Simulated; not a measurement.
# Dielectric function of GaN

GaN, hexagonal, space group P6₃mc (No. 186); a = 3.180 Å and c = 5.166 Å. The response was computed with PBE, from independent transitions between the bands, on a mesh of 18 × 18 × 9 k-points, with Gaussian lines of 0.25 eV full width.

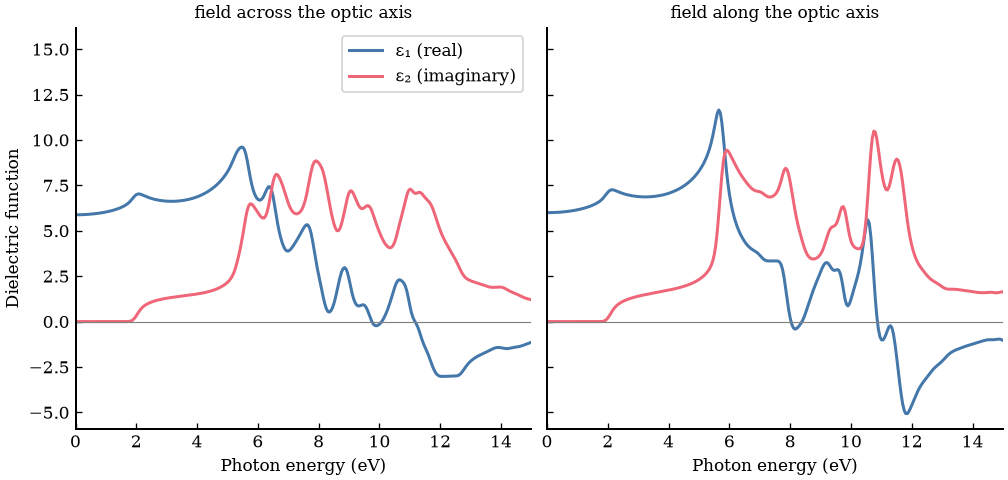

With the ions held still, the dielectric constant at zero frequency is 5.88 with the field across the optic axis; its root, 2.42, is the refractive index between the lattice vibrations and the gap. ε₂ is largest at 7.9 eV, where it reaches 8.85, with further clear peaks at 6.6, 9.1 and 11.0 eV. With the field along the optic axis, ε₁ starts from 6.00 (an index of 2.45). ε₂ is largest at 10.8 eV, where it reaches 10.5, with further clear peaks at 5.9, 7.9 and 11.5 eV. ε₁ first turns negative at 8.0 eV. The smallest vertical gap on the mesh is 1.96 eV.

Excitons are missing, so measured absorption is stronger near its onset. Local fields are left out too. The gap of PBE is as a rule too small: direct transitions that show just above it here may need more energy in the real crystal.

Measured cost: 50 s on 4 threads of Arm Neoverse V1, shared host (SCF and optical response, PBE, GaN, 4 atoms, k-mesh 8×8×5, cutoff 420 eV, dense mesh 18×18×9).
